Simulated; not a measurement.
# W: superlattices, part 2 of 4

This session works out the formation energy and gap of short-period superlattices, starting from W.

DFT PBE, scalar-relativistic, plane waves, PAW.

### Step 8. The output, continued: superlattice of 2 and 2 planes along [0 0 1]

The log, continued:

```text
SCF iter   7: F=-27406.612768 eV  HF=-27406.612768 eV  |F-HF|=2.29e-8  |Δ(HF+E_count)|=   2.72e-7  Δρ=5.37e-6  dr2=3.08e-8  ethr=7.69e-10  ⟨swp⟩=4.7  Hψ=17609  notcnv=0
SCF 6 converged in 7 iterations: F = -27406.612768 eV  dr2 = 3.08e-8
relax step   6: F+E_penalty+E_count = -27406.61276784 eV  Δ(F+E_penalty+E_count) = -5.792e-3 eV  max|allowed force component| = 5.946e-2 eV/Å  Δτ_max = 0.0248 Å  P = +0.330 GPa  Ω = 61.039 Å³  energy of the carried Pulay correction = +1.224e-3 eV  (7 SCF iters, dr2 threshold 4.00e-7 eV, accepted)
Crystal: 4 atoms, lattice volume = 61.227 Å³
iter 1 solved again at ethr=4.74e-6 eV; its pass at ethr=3.10e-3 eV (dr2=2.47e-3 eV) is discarded
SCF iter   1: F=—  HF=-27406.613624 eV  |F-HF|=—  |Δ(HF+E_count)|=         —  Δρ=8.63e-4  dr2=2.30e-3  ethr=4.74e-6  ⟨swp⟩=2.0  Hψ=16370  notcnv=0
preconditioner: auto → Kerker (q_TF=auto, 2.655 Å⁻¹)  [metal: Δε(μ)=0.030 eV  Ē_g=7.952 eV  σ=0.100 eV  W_gap=0.16  n_scr=18 (ndim 8)  ℏωp=28.5 eV  f_vac=0.000  D(μ)=2.13/eV (n_scr^D=18)]
SCF iter   2: F=—  HF=-27406.613447 eV  |F-HF|=—  |Δ(HF+E_count)|=   1.76e-4  Δρ=5.34e-4  dr2=1.17e-3  ethr=4.43e-6  ⟨swp⟩=1.0  Hψ=3584  notcnv=0
SCF iter   3: F=—  HF=-27406.613317 eV  |F-HF|=—  |Δ(HF+E_count)|=   1.31e-4  Δρ=2.00e-4  dr2=1.71e-5  ethr=2.26e-6  ⟨swp⟩=2.4  Hψ=5446  notcnv=0
SCF iter   4: F=—  HF=-27406.613327 eV  |F-HF|=—  |Δ(HF+E_count)|=   1.09e-5  Δρ=6.96e-5  dr2=1.52e-5  ethr=3.29e-8  ⟨swp⟩=2.0  Hψ=6033  notcnv=0
SCF iter   5: F=—  HF=-27406.613326 eV  |F-HF|=—  |Δ(HF+E_count)|=   1.57e-6  Δρ=2.13e-5  dr2=1.57e-6  ethr=2.92e-8  ⟨swp⟩=1.2  Hψ=3614  notcnv=0
SCF iter   6: F=-27406.613325 eV  HF=-27406.613326 eV  |F-HF|=4.30e-7  |Δ(HF+E_count)|=   9.41e-8  Δρ=2.26e-5  dr2=1.84e-7  ethr=5.78e-10  ⟨swp⟩=7.6  Hψ=18483  notcnv=0
SCF 7 converged in 6 iterations: F = -27406.613325 eV  dr2 = 1.84e-7
relax step   7: F+E_penalty+E_count = -27406.61332536 eV  Δ(F+E_penalty+E_count) = -5.575e-4 eV  max|allowed force component| = 2.046e-3 eV/Å  Δτ_max = 0.0086 Å  P = -0.029 GPa  Ω = 61.227 Å³  energy of the carried Pulay correction = +1.114e-3 eV  (6 SCF iters, dr2 threshold 3.01e-7 eV, accepted)
Crystal: 4 atoms, lattice volume = 61.212 Å³
iter 1 solved again at ethr=3.26e-9 eV; its pass at ethr=3.10e-3 eV (dr2=1.69e-6 eV) is discarded
SCF iter   1: F=—  HF=-27406.613324 eV  |F-HF|=—  |Δ(HF+E_count)|=         —  Δρ=3.21e-5  dr2=1.85e-6  ethr=3.26e-9  ⟨swp⟩=3.0  Hψ=19347  notcnv=0
preconditioner: auto → Kerker (q_TF=auto, 2.655 Å⁻¹)  [metal: Δε(μ)=0.028 eV  Ē_g=7.962 eV  σ=0.100 eV  W_gap=0.16  n_scr=18 (ndim 8)  ℏωp=28.5 eV  f_vac=0.000  D(μ)=2.12/eV (n_scr^D=18)]
SCF iter   2: F=—  HF=-27406.613339 eV  |F-HF|=—  |Δ(HF+E_count)|=   1.48e-5  Δρ=2.29e-5  dr2=1.09e-6  ethr=3.26e-9  ⟨swp⟩=1.1  Hψ=3617  notcnv=0
SCF iter   3: F=—  HF=-27406.613339 eV  |F-HF|=—  |Δ(HF+E_count)|=   8.61e-8  Δρ=1.46e-5  dr2=1.01e-7  ethr=2.09e-9  ⟨swp⟩=2.0  Hψ=5443  notcnv=0
SCF iter   4: F=—  HF=-27406.613339 eV  |F-HF|=—  |Δ(HF+E_count)|=   6.92e-8  Δρ=3.34e-6  dr2=1.75e-8  ethr=1.94e-10  ⟨swp⟩=2.4  Hψ=6611  notcnv=0
iter 5 did not close the SCF: its close was put off for the readings that it lacked (scf_convergence_deferred on its scf_iter line)
SCF iter   5: F=-27406.613339 eV  HF=-27406.613339 eV  |F-HF|=1.39e-9  |Δ(HF+E_count)|=   1.38e-9  Δρ=5.77e-7  dr2=1.45e-9  ethr=3.37e-11  ⟨swp⟩=2.6  Hψ=5585  notcnv=0
SCF iter   6: F=-27406.613339 eV  HF=-27406.613339 eV  |F-HF|=1.09e-10  |Δ(HF+E_count)|=  1.67e-10  Δρ=3.39e-7  dr2=1.38e-10  ethr=2.79e-12  ⟨swp⟩=3.0  Hψ=13007  notcnv=0
SCF 8 converged in 6 iterations: F = -27406.613339 eV  dr2 = 1.38e-10
relax step   8: F+E_penalty+E_count = -27406.61333877 eV  Δ(F+E_penalty+E_count) = -1.341e-5 eV  max|allowed force component| = 1.182e-3 eV/Å  Δτ_max = 0.0000 Å  P = +0.010 GPa  Ω = 61.212 Å³  energy of the carried Pulay correction = +1.123e-3 eV  (6 SCF iters, dr2 threshold 1.48e-8 eV, accepted)
Basis set: ecut = 420 eV, 1217 PW (Γ), exchange–correlation on 36×36×120 points (8 copies of the dense FFT grid, shifted against one another)
Initial wavefunctions: pseudopotential atomic-orbital guess (no wavefunctions were taken with the density)
iter 1 solved again at ethr=3.47e-8 eV; its pass at ethr=3.10e-3 eV (dr2=1.80e-5 eV) is discarded
SCF iter   1: F=—  HF=-27406.612301 eV  |F-HF|=—  |Δ(HF+E_count)|=         —  Δρ=5.16e-4  dr2=5.46e-6  ethr=3.47e-8  ⟨swp⟩=2.9  Hψ=24295  notcnv=0
SCF iter   2: F=—  HF=-27406.612551 eV  |F-HF|=—  |Δ(HF+E_count)|=   2.49e-4  Δρ=2.78e-4  dr2=4.17e-6  ethr=1.05e-8  ⟨swp⟩=2.0  Hψ=4902  notcnv=0
SCF iter   3: F=—  HF=-27406.612627 eV  |F-HF|=—  |Δ(HF+E_count)|=   7.63e-5  Δρ=8.81e-5  dr2=2.46e-7  ethr=8.02e-9  ⟨swp⟩=2.0  Hψ=4720  notcnv=0
SCF iter   4: F=—  HF=-27406.612636 eV  |F-HF|=—  |Δ(HF+E_count)|=   9.12e-6  Δρ=7.30e-6  dr2=2.28e-8  ethr=4.73e-10  ⟨swp⟩=2.0  Hψ=5553  notcnv=0
SCF iter   5: F=—  HF=-27406.612636 eV  |F-HF|=—  |Δ(HF+E_count)|=   5.82e-8  Δρ=1.71e-6  dr2=1.06e-9  ethr=4.39e-11  ⟨swp⟩=2.0  Hψ=5004  notcnv=0
SCF iter   6: F=—  HF=-27406.612636 eV  |F-HF|=—  |Δ(HF+E_count)|=   2.24e-9  Δρ=2.05e-7  dr2=9.62e-11  ethr=2.03e-12  ⟨swp⟩=2.2  Hψ=5396  notcnv=0
SCF iter   7: F=-27406.612636 eV  HF=-27406.612636 eV  |F-HF|=2.18e-11  |Δ(HF+E_count)|=  7.28e-12  Δρ=1.05e-7  dr2=1.72e-11  ethr=1.00e-12  ⟨swp⟩=4.1  Hψ=12193  notcnv=0
SCF 9 converged in 7 iterations: F = -27406.612636 eV  dr2 = 1.72e-11
relax step   9: F+E_penalty+E_count = -27406.61263595 eV  Δ(F+E_penalty+E_count) = +7.028e-4 eV  max|allowed force component| = 1.138e-3 eV/Å  Δτ_max = 0.0000 Å  P = +0.005 GPa  Ω = 61.212 Å³  stress off target by 4.02e-2 GPa  SCF on the basis re-selected at this cell (its energy is not comparable with the rows above)  (7 SCF iters)
basis re-selected at this cell: Δ(F+E_penalty+E_count) = +7.028e-4 eV, ΔP = -0.004 GPa vs the last step (what re-selecting the basis moved, of the pressure what is left beyond the Pulay correction that the steps carried, after the strain that the cell walked since its last selection, with what the two solves' SCF thresholds leave and, on support functions, any second-order correction that the steps lacked; it is no measure of the basis error at this ecutwfc). The dense FFT grid was sized anew with the basis: this SCF ran on 18×18×60 points, the steps before it on 20×20×54, so part of this shift can come from that change (see relax.cell in the input reference). This SCF's stress stands 4.02e-2 GPa from its target on what of the cell is left free (relax.cell.stress_tol is 5.00e-2 GPa) and its largest allowed force component is 1.14e-3 eV/Å (relax.f_tol is 1.00e-2 eV/Å): within both
SCF converged after 7 iterations
Free energy (F): -27406.612636 eV
Harris-Foulkes:  -27406.612636 eV  (|F-HF|=2.18e-11)
Internal energy: -27406.602051 eV  (E = F + TS)
E sigma→0 (E₀):  -27406.607343 eV
Entropy (-TS):   -0.010585 eV (-2.646 meV/atom)
Fermi energy:    17.314776 eV
--- Per-component energies (eV) ---
  E_band       = -65.641483
  E_kinetic    = 1161.353981
  E_local      = -4230.586777  (includes V_loc(G=0)·N_el)
  E_nonlocal   = 1221.288629
  E_hartree    = 1697.391062
  E_xc         = -809.396232
  E_vxc        = -583.053133  (∫ρ·V_xc dr)
  E_paw        = -20772.385407  (= ΣΔE_a)
  E_vpaw       = -1029.425576  (= ΣTr[D̂ρ^β])
  E_aug_tail   = -0.000830  (compensation charges beyond the density's cutoff)
  E_ewald      = -5674.266477
  E_smearing   = -0.010585  (= −TS)
  E_closure    = 0.000000  (closes the sum)
  Σ components = -27406.612636   (vs F -27406.612636, Δ=0.00e0)
--- Forces (eV/Å), atoms counted from 1 ---
  atom   1  W      0.00000000    -0.00000000    -0.00113771
  atom   2  W     -0.00000000     0.00000000     0.00113771
  atom   3  Zn    -0.00000000    -0.00000000     0.00066520
  atom   4  Zn     0.00000000     0.00000000    -0.00066520
  max |Σ_I F_I| component: 8.67e-19 eV/Å
--- Stress (GPa, compression-positive) ---
       -0.011928       0.000000       0.000000
        0.000000      -0.011928      -0.000000
        0.000000      -0.000000       0.040196
  P = ⅓ Tr σ = 0.0054 GPa (0.054 kbar)
--- Band table (eV; the first three rows and the last of 112) ---
  k-point 0: bands = ["-56.8952", "-56.8556", "-21.4292", "-20.9959", "-20.6371", "-20.6371", "-20.5375", "-20.5375", "6.9644", "8.8455", "9.0408", "9.2409", "9.3290", "9.6437", "9.7956", "9.7956", "10.1325", "10.1581", "10.1581", "10.2468", "10.2973", "12.9093", "12.9564", "14.0142", "16.1148", "16.6813", "18.1720", "18.1720", "20.4311", "20.4311", "21.2819", "21.8293"]
  k-point 1: bands = ["-56.8952", "-56.8556", "-21.4292", "-20.9959", "-20.6371", "-20.6371", "-20.5375", "-20.5375", "7.0294", "8.7027", "9.0414", "9.0957", "9.3282", "9.5936", "9.7959", "9.7959", "10.1325", "10.1576", "10.1576", "10.2468", "10.6487", "12.9514", "12.9569", "14.0138", "16.0963", "16.4281", "18.1785", "18.1785", "20.4152", "20.4152", "21.2819", "21.8293"]
  k-point 2: bands = ["-56.8952", "-56.8556", "-21.4292", "-20.9959", "-20.6371", "-20.6371", "-20.5375", "-20.5375", "7.2031", "8.2958", "9.0293", "9.0426", "9.3267", "9.5700", "9.7967", "9.7967", "10.1325", "10.1566", "10.1566", "10.2468", "11.1328", "12.9581", "13.0775", "14.0129", "15.7993", "16.1724", "18.1919", "18.1919", "20.3834", "20.3834", "21.2819", "21.8293"]
  k-point 111: bands = ["-56.7284", "-56.7284", "-21.5802", "-21.5802", "-21.4067", "-21.4067", "-20.9756", "-20.9756", "9.0281", "9.0281", "9.1575", "9.1575", "9.7581", "9.7581", "9.9053", "9.9053", "10.4570", "10.4570", "12.0556", "12.0556", "13.6598", "13.6598", "15.5516", "15.5516", "18.1564", "18.1564", "20.2187", "20.2187", "20.3061", "20.3061", "21.1575", "21.1575"]
--- Relaxed structure (8 steps of the walk, 8 accepted, 1 SCFs on fresh bases) ---
  F+E_penalty+E_count = -27406.61263595 eV   max|allowed force component| = 1.138e-3 eV/Å   (the final SCF, on the basis selected at the relaxed cell)
  cell:  # Å, volume = 61.2119 Å³
    - [2.6904741284381606, 4.017422465094143e-33, 7.285843037135804e-33]
    - [4.2897900898462887e-33, 2.6904741284381606, 3.0300898253676164e-33]
    - [1.9259320049623544e-32, 8.570388252595172e-33, 8.456254610226301]
  atoms:
    - { symbol: W, position: [8.217478974501636e-33, -1.7845506995601156e-34, -0.010617952181310439] }
    - { symbol: W, position: [0.5, 0.5, 0.26061795218131045] }
    - { symbol: Zn, position: [-9.367286087943934e-33, 4.498777512064724e-34, 0.5060658158339847] }
    - { symbol: Zn, position: [0.5, 0.5, 0.7439341841660154] }
--- Löwdin populations: 4 sites ---
  site symbol       q [e]
     0      W     14.1831
     1      W     14.1831
     2     Zn     11.1977
     3     Zn     11.1977
  spilling = 0.023816 (of n_electrons = 52.000000)
```

It took 61 s on 2 threads of Arm Neoverse V1, shared host; peak memory 0.48 GiB.

Step by step:

```
step  energy from step 1 (eV/cell)  largest force component (eV/Å)  pressure (GPa)  volume (Å³)
   1                        0.0000                          1.2326           -2.18        63.17
   2                       -0.2009                          1.7220           -2.17        61.26
   3                       -0.3250                          0.1270           -2.13        61.57
   4                       -0.3832                          0.1734           -0.25        61.07
   5                       -0.3878                          0.0689            0.48        61.32
   6                       -0.3936                          0.0595            0.33        61.04
   7                       -0.3942                          0.0020           -0.03        61.23
   8                       -0.3942                          0.0012            0.01        61.21
   9                       -0.3935                          0.0011            0.01        61.21
```

Step 1 is the start. Step 9 repeats the geometry before on a plane-wave basis chosen anew for that cell, so the energy can jump there without any move; the table keeps such jumps.

| input's cell | before | after | change |
| --- | --- | --- | --- |
| a (Å) | 2.816 | 2.690 | -4.5 % |
| b (Å) | 2.816 | 2.690 | -4.5 % |
| c (Å) | 7.965 | 8.456 | +6.2 % |
| volume (Å³/atom) | 15.79 | 15.30 | -3.1 % |

The largest move, 0.09 Å, apart from the change of the cell, is shared by several atoms, W1 among them.

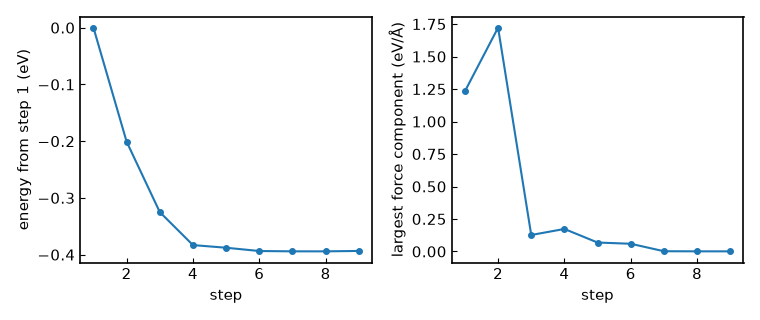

How energy and force went from step to step.

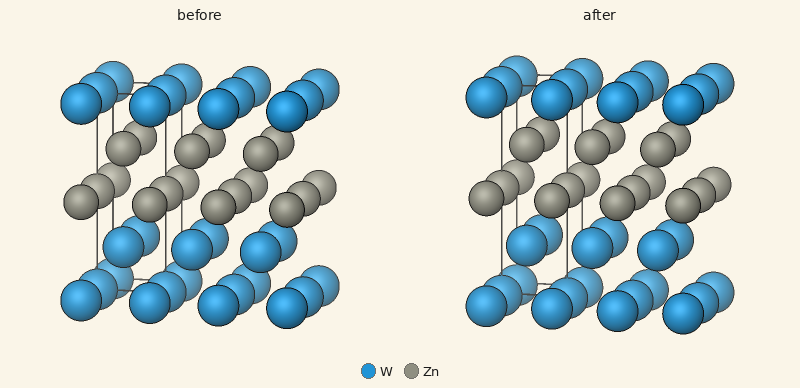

Before and after, at one scale, seen slightly off an axis. 2×3×1 cells are drawn; atoms on the faces stand again on the opposite ones.

Per atom:

```
atom  Löwdin electrons
  W1             14.18
  W2             14.18
 Zn3             11.20
 Zn4             11.20
```

The Löwdin counts miss 1.24 of the 52 electrons, which the atomic orbitals do not span, so they are no charges.

From the relaxation run:

* formation energy (meV/atom): 21.4
* volume (Å³/atom): 15.30
* gap on the mesh (eV): 0

### Step 9. Next: the 2/1 superlattice along [111]

It is made as the one before and holds 2 W, 1 Zn.

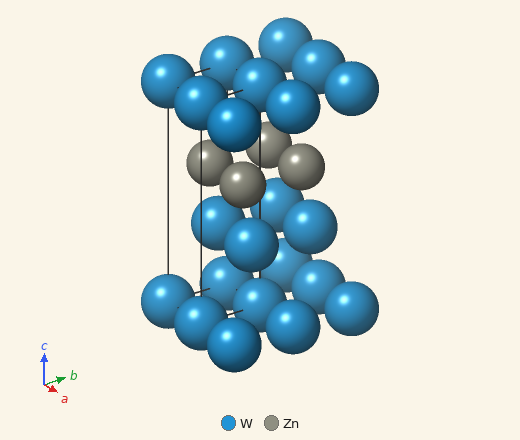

The starting cell, seen slightly off an axis (tungsten blue, zinc grey). 2×2×1 cells are drawn; atoms on the faces stand again on the opposite ones.

### Step 10. Relaxation

The input, input.yaml:

```yaml
crystal:
  lattice:
    - [2.8289315773, 0.0, 0.0]
    - [-1.4144657886, 2.4499266115, 0.0]
    - [0.0, 0.0, 6.9294388816]
  atoms:
    - { symbol: W, position: [0.0, 0.0, 0.0] }
    - { symbol: W, position: [0.3333333333, 0.6666666667, 0.3333333333] }
    - { symbol: Zn, position: [0.6666666667, 0.3333333333, 0.6666666667] }
basis:
  ecutwfc: 420
kpoints:
  mp_grid: { grid: [15, 15, 6] }
hamiltonian:
  xc: pbe
scf:
  occupations: { method: gaussian, width: 0.1 }
output:
  forces: true
  stress: true
  eigenvalues: true
  populations: true
relax:
  adjacent_minimum: "off"
  f_tol: 0.01
  max_steps: 45
  cell: { stress_tol: 0.05 }
```

Command:

```
$ dft run input.yaml --threads 2 --pin off --max-ram 5120MiB --backend cpu --events-out ev --progress --plain --runs-dir out
```

The log of the run, cut to the lines that bear on the results:

```text
Warning: RAYON_NUM_THREADS=2 ignored (pool sized by the plan → 2); use --threads N
[...]
[... 4 set-up lines as earlier in the session ...]
[...]
Crystal: 3 atoms, lattice volume = 48.026 Å³
[...]
relax step   3: F+E_penalty+E_count = -24087.54505510 eV  Δ(F+E_penalty+E_count) = -7.748e-2 eV  max|allowed force component| = 2.241e-1 eV/Å  Δτ_max = 0.0439 Å  P = -1.841 GPa  Ω = 47.788 Å³  energy of the carried Pulay correction = +1.199e-4 eV  (10 SCF iters, accepted)
[...]
relax step   4: F+E_penalty+E_count = -24087.54931033 eV  Δ(F+E_penalty+E_count) = -4.255e-3 eV  max|allowed force component| = 3.631e-2 eV/Å  Δτ_max = 0.0076 Å  P = +0.010 GPa  Ω = 47.445 Å³  energy of the carried Pulay correction = +2.946e-4 eV  (6 SCF iters, dr2 threshold 3.00e-7 eV, accepted)
```

(Continued in part 3 of 4.)
